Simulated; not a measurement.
# BN: biaxial against axial strain, part 3 of 3

Aim: for BN, map the energy over biaxial and axial strain.

DFT PBE, scalar-relativistic, plane waves, PAW. The steps go on from the part before.

## Step 23: At p = 0.080, q = 0.040

input.yaml reads:

```yaml
crystal:
  lattice:
    - [2.7582547698, 0.0, 0.0]
    - [-1.3791273849, 2.3887187008, 0.0]
    - [0.0, 0.0, 4.3959292]
  atoms:
    - { symbol: B, position: [0.6666666667, 0.3333333333, 0.999724] }
    - { symbol: B, position: [0.3333333333, 0.6666666667, 0.499724] }
    - { symbol: "N", position: [0.6666666667, 0.3333333333, 0.625276] }
    - { symbol: "N", position: [0.3333333333, 0.6666666667, 0.125276] }
basis:
  ecutwfc: 420
kpoints:
  mp_grid: { grid: [12, 12, 6] }
hamiltonian:
  xc: pbe
scf:
  occupations: { method: gaussian, width: 0.05 }
output:
  forces: true
  stress: true
  eigenvalues: true
  write_density: true
  write_potential: true
  elf: true
  volumetric_format: npy
```

On the command line:

```bash
$ dft run input.yaml --threads 1 --pin off --max-ram 2560MiB --backend cpu --events-out ev --progress --plain --runs-dir out
```

What it wrote, shortened:

```text
[...]
SCF converged after 6 iterations
Free energy (F): -1083.513682 eV
[...]
E sigma→0 (E₀):  -1083.513682 eV
Fermi energy:    11.031377 eV
[...]
--- Forces (eV/Å), atoms counted from 1 ---
  atom   1  B      0.00000000     0.00000000    -0.10907048
  atom   2  B      0.00000000    -0.00000000    -0.10907048
  atom   3  N      0.00000000    -0.00000000     0.10907274
  atom   4  N      0.00000000     0.00000000     0.10907274
[...]
--- Stress (GPa, compression-positive) ---
      -56.299390       0.000000       0.000000
        0.000000     -56.299390       0.000000
        0.000000       0.000000     -35.761140
  P = ⅓ Tr σ = -49.4533 GPa (-494.533 kbar)
--- Band table (eV; the first three rows and the last of 76) ---
  k-point 0: bands = ["-9.9498", "-6.4137", "-0.8057", "6.3272", "6.3272", "8.1083", "8.2913", "8.2913", "14.8676", "15.5316", "15.5316", "15.6566"]
[...]
```

Run time: 2.9 s. Hardware: 1 thread of Intel Xeon Platinum 8259CL at 2.50GHz (Skylake/Cascade Lake), shared host; peak memory 0.38 GiB.

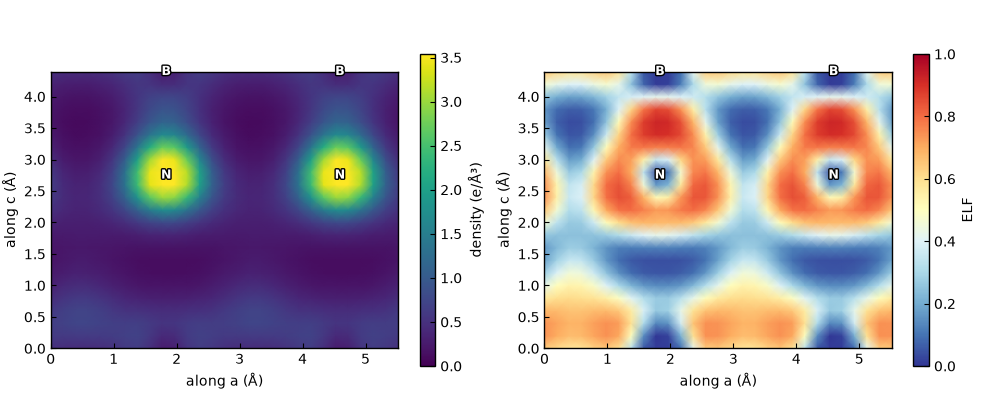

Density (left) and ELF (right) in a lattice plane of the grid's cell (edges 2.76 and 4.40 Å, at 0.333 of the third edge), which holds B and N. Only atoms in the plane are labelled. Both are smooth fields of the valence electrons: close to the nuclei they are not physical.

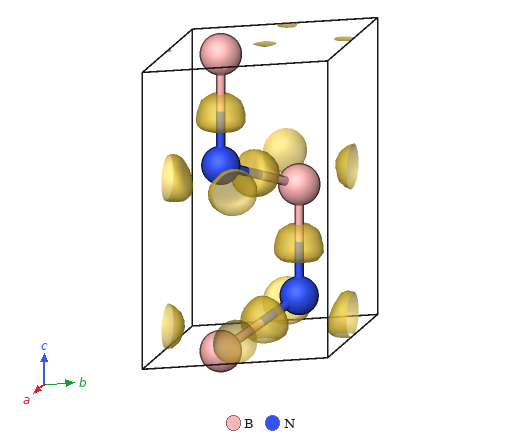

Surface of ELF = 0.85, drawn in one cell.

Maxima of ELF outside the ion cores: 0.92 on the B–N line, 0.8 Å from B.

## Step 24: At p = -0.040, q = -0.040

input.yaml: that of step 23 with these lines changed.

```diff
@@ -2,5 +2,5 @@
   lattice:
-    - [2.7582547698, 0.0, 0.0]
-    - [-1.3791273849, 2.3887187008, 0.0]
-    - [0.0, 0.0, 4.3959292]
+    - [2.4517820176, 0.0, 0.0]
+    - [-1.2258910088, 2.1233055118, 0.0]
+    - [0.0, 0.0, 4.0577808]
   atoms:
@@ -22,5 +22 @@
   eigenvalues: true
-  write_density: true
-  write_potential: true
-  elf: true
-  volumetric_format: npy
```

On the command line:

```bash
$ dft run input.yaml --threads 1 --pin off --max-ram 2560MiB --backend cpu --events-out ev --progress --plain --runs-dir out
```

What it wrote, shortened:

```text
[...]
SCF converged after 6 iterations
Free energy (F): -1084.038883 eV
[...]
E sigma→0 (E₀):  -1084.038883 eV
Fermi energy:    15.752306 eV
[...]
--- Forces (eV/Å), atoms counted from 1 ---
  atom   1  B      0.00000000     0.00000000    -0.08868857
  atom   2  B     -0.00000000    -0.00000000    -0.08868857
  atom   3  N      0.00000000    -0.00000000     0.08868890
  atom   4  N      0.00000000     0.00000000     0.08868890
[...]
--- Stress (GPa, compression-positive) ---
       56.934304      -0.000000       0.000000
        0.000000      56.934304       0.000000
        0.000000       0.000000      56.816773
  P = ⅓ Tr σ = 56.8951 GPa (568.951 kbar)
--- Band table (eV; the first three rows and the last of 76) ---
  k-point 0: bands = ["-8.5113", "-3.8171", "1.2131", "10.8798", "10.8798", "12.9341", "13.2562", "13.2562", "22.1066", "22.1066", "22.4679", "24.2119"]
[...]
```

Run time: 1.8 s. Hardware: 1 thread of Intel Xeon Platinum 8259CL at 2.50GHz (Skylake/Cascade Lake), shared host; peak memory 0.35 GiB.

## Step 25: p = -0.040, q = 0.040

input.yaml: that of step 24 with these lines changed.

```diff
@@ -4,3 +4,3 @@
     - [-1.2258910088, 2.1233055118, 0.0]
-    - [0.0, 0.0, 4.0577808]
+    - [0.0, 0.0, 4.3959292]
   atoms:
```

On the command line:

```bash
$ dft run input.yaml --threads 1 --pin off --max-ram 2560MiB --backend cpu --events-out ev --progress --plain --runs-dir out
```

What it wrote, shortened:

```text
Warning: RAYON_NUM_THREADS=1 ignored (pool sized by the plan → 1); use --threads N
[...]
Pseudopotentials: kind: paw
Pseudopotential: B, paw, valence charge 3, recommended cutoff 420 eV (normal), B.paw
Pseudopotential: N, paw, valence charge 5, recommended cutoff 420 eV (normal), N.paw
Functional definition: PBE
[...]
Crystal: 4 atoms, lattice volume = 22.885 Å³
[...]
  atom   3  N      0.00000000    -0.00000000    -0.05598393
  atom   4  N     -0.00000000     0.00000000    -0.05598393
[...]
--- Stress (GPa, compression-positive) ---
       47.054278       0.000000       0.000000
        0.000000      47.054278       0.000000
        0.000000       0.000000     -33.923689
  P = ⅓ Tr σ = 20.0616 GPa (200.616 kbar)
--- Band table (eV; the first three rows and the last of 76) ---
  k-point 0: bands = ["-8.9442", "-5.3570", "0.4838", "10.3580", "10.3580", "11.2091", "11.9953", "11.9953", "18.0825", "21.2329", "21.2329", "23.5136"]
[...]
```

It took 2 s on 1 thread of Intel Xeon Platinum 8259CL at 2.50GHz (Skylake/Cascade Lake), shared host; peak memory 0.35 GiB.

## Step 26: p = 0.040, q = -0.040

input.yaml: that of step 25 with these lines changed.

```diff
@@ -2,5 +2,5 @@
   lattice:
-    - [2.4517820176, 0.0, 0.0]
-    - [-1.2258910088, 2.1233055118, 0.0]
-    - [0.0, 0.0, 4.3959292]
+    - [2.6560971858, 0.0, 0.0]
+    - [-1.3280485929, 2.3002476378, 0.0]
+    - [0.0, 0.0, 4.0577808]
   atoms:
@@ -22 +22,5 @@
   eigenvalues: true
+  write_density: true
+  write_potential: true
+  elf: true
+  volumetric_format: npy
```

On the command line:

```bash
$ dft run input.yaml --threads 1 --pin off --max-ram 2560MiB --backend cpu --events-out ev --progress --plain --runs-dir out
```

What it wrote, shortened:

```text
[...]
SCF converged after 6 iterations
Free energy (F): -1084.158766 eV
[...]
E sigma→0 (E₀):  -1084.158766 eV
Fermi energy:    13.309636 eV
[...]
--- Forces (eV/Å), atoms counted from 1 ---
  atom   1  B     -0.00000000     0.00000000     0.24247554
  atom   2  B      0.00000000    -0.00000000     0.24247554
  atom   3  N      0.00000000    -0.00000000    -0.24247032
  atom   4  N     -0.00000000     0.00000000    -0.24247032
[...]
--- Stress (GPa, compression-positive) ---
      -33.476055      -0.000000       0.000000
        0.000000     -33.476055      -0.000000
        0.000000      -0.000000      37.630336
  P = ⅓ Tr σ = -9.7739 GPa (-97.739 kbar)
--- Band table (eV; the first three rows and the last of 76) ---
  k-point 0: bands = ["-9.3154", "-4.7116", "0.2875", "7.9285", "7.9285", "10.3429", "10.5616", "10.5616", "17.9979", "18.0298", "18.0298", "19.6904"]
[...]
```

Wall time 2.6 s (1 thread of Intel Xeon Platinum 8259CL at 2.50GHz (Skylake/Cascade Lake), shared host); peak memory 0.37 GiB.

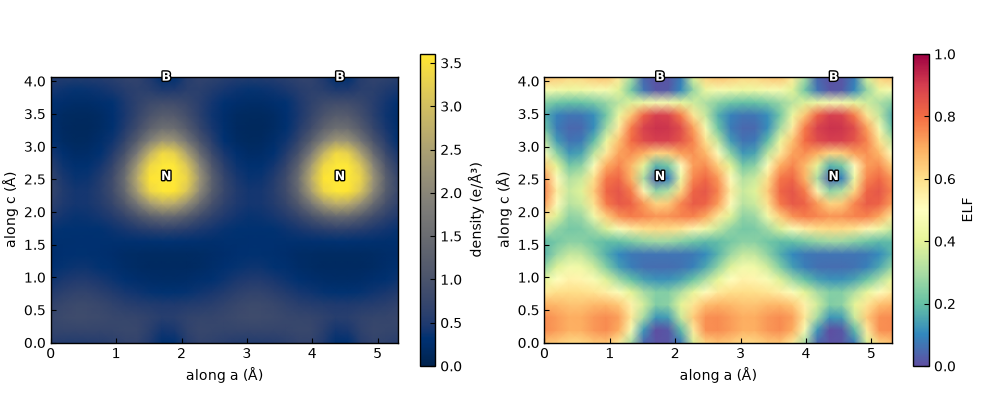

Density (left) and ELF (right) in a lattice plane of the grid's cell (edges 2.66 and 4.06 Å, at 0.333 of the third edge), which holds B and N. Only atoms in the plane are labelled. Both are smooth fields of the valence electrons: close to the nuclei they are not physical.

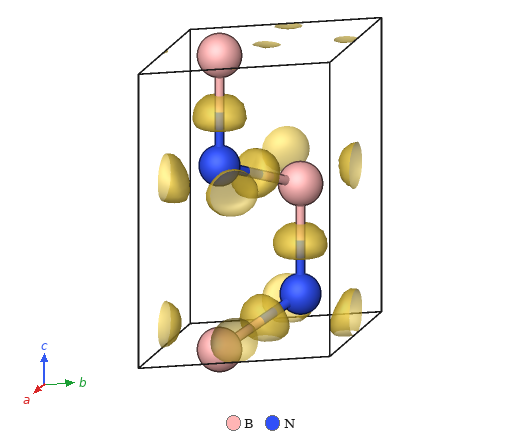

Surface of ELF = 0.85, drawn in one cell.

Maxima of ELF outside the ion cores: 0.93 on the B–N line, 0.7 Å from B.

## Step 27: p = 0.040, q = 0.040

input.yaml: that of step 26 with these lines changed.

```diff
@@ -4,3 +4,3 @@
     - [-1.3280485929, 2.3002476378, 0.0]
-    - [0.0, 0.0, 4.0577808]
+    - [0.0, 0.0, 4.3959292]
   atoms:
@@ -22,5 +22 @@
   eigenvalues: true
-  write_density: true
-  write_potential: true
-  elf: true
-  volumetric_format: npy
```

On the command line:

```bash
$ dft run input.yaml --threads 1 --pin off --max-ram 2560MiB --backend cpu --events-out ev --progress --plain --runs-dir out
```

What it wrote, shortened:

```text
[...]
SCF converged after 6 iterations
Free energy (F): -1084.123875 eV
[...]
E sigma→0 (E₀):  -1084.123875 eV
Fermi energy:    12.034207 eV
[...]
--- Forces (eV/Å), atoms counted from 1 ---
  atom   1  B      0.00000000     0.00000000     0.09617749
  atom   2  B      0.00000000    -0.00000000     0.09617749
  atom   3  N      0.00000000    -0.00000000    -0.09617230
  atom   4  N     -0.00000000     0.00000000    -0.09617230
[...]
--- Stress (GPa, compression-positive) ---
      -34.806890       0.000000       0.000000
        0.000000     -34.806890      -0.000000
        0.000000       0.000000     -35.803568
  P = ⅓ Tr σ = -35.1391 GPa (-351.391 kbar)
--- Band table (eV; the first three rows and the last of 76) ---
  k-point 0: bands = ["-9.6414", "-6.0674", "-0.4100", "7.4986", "7.4986", "9.1243", "9.3602", "9.3602", "17.0727", "17.2169", "17.2169", "17.3897"]
[...]
```

Wall time 2.2 s (1 thread of Intel Xeon Platinum 8259CL at 2.50GHz (Skylake/Cascade Lake), shared host); peak memory 0.36 GiB.

## Step 28: Results of the scan

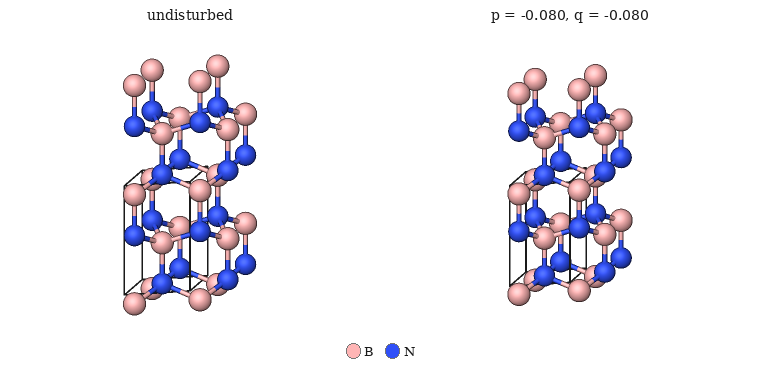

The undisturbed cell and the costliest point of the scan, at one scale, with neighbouring cells.

Energy above the undisturbed cell in meV/atom; points alike by symmetry are filled in, and a dash was not computed:

| p \ q | -0.080 | -0.040 | 0.000 | 0.040 | 0.080 |
| --- | --- | --- | --- | --- | --- |
| -0.080 | 497.1 | 362.4 | 312.0 | 324.7 | 384.9 |
| -0.040 | 234.4 | 111.0 | 70.4 | 91.6 | 159.0 |
| 0.000 | 145.8 | 32.4 | 0.0 | 28.0 | 100.9 |
| 0.040 | 184.9 | 81.0 | 56.0 | 89.7 | 167.0 |
| 0.080 | 315.5 | 221.2 | 203.3 | 242.3 | 323.2 |

Pressure in GPa:

```csv
p \ q,-0.080,-0.040,0.000,0.040,0.080
-0.080,146.4,113.6,88.1,68.2,52.6
-0.040,84.3,56.9,36.0,20.1,7.9
0.000,40.7,17.4,0.0,-13.0,-22.5
0.040,10.2,-9.8,-24.5,-35.1,-42.7
0.080,-10.5,-28.0,-40.5,-49.5,-55.6
```

Gap on the mesh in eV:

```
 p \ q  -0.080  -0.040  0.000  0.040  0.080
-0.080    4.67    4.58   4.49   4.39   3.56
-0.040    5.08    4.99   4.91   4.81   4.71
 0.000    5.38    5.29   5.21   5.13   5.04
 0.040    5.39    5.50   5.42   5.35   5.27
 0.080    4.74    5.08   5.38   5.48   5.41
```

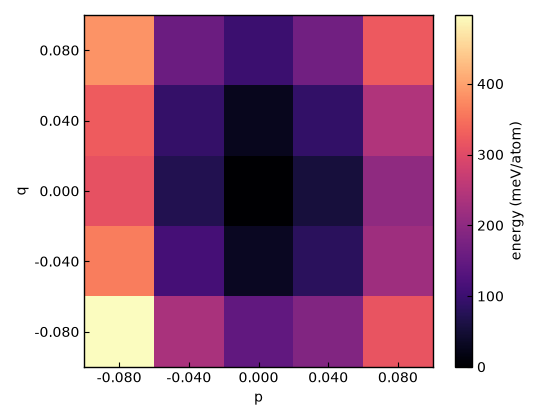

The energy map; blank cells were not computed.

## Step 29: Results

The summary covers parts 1 to 3.

| quantity | value |
| --- | --- |
| highest point | 497.1 meV/atom at (p, q) = (-0.080, -0.080) |
| lowest point away from the origin | 28.0 meV/atom at (0.000, 0.040) |

In words: No computed point lies below the origin. At |p| = |q| = 0.080, points where p and q have the same sign cost 410.2 meV/atom on average, those of opposite sign 350.2: stretching in the plane is cheaper with a contraction along z. The gap on the mesh runs from 3.56 to 5.50 eV over the map.
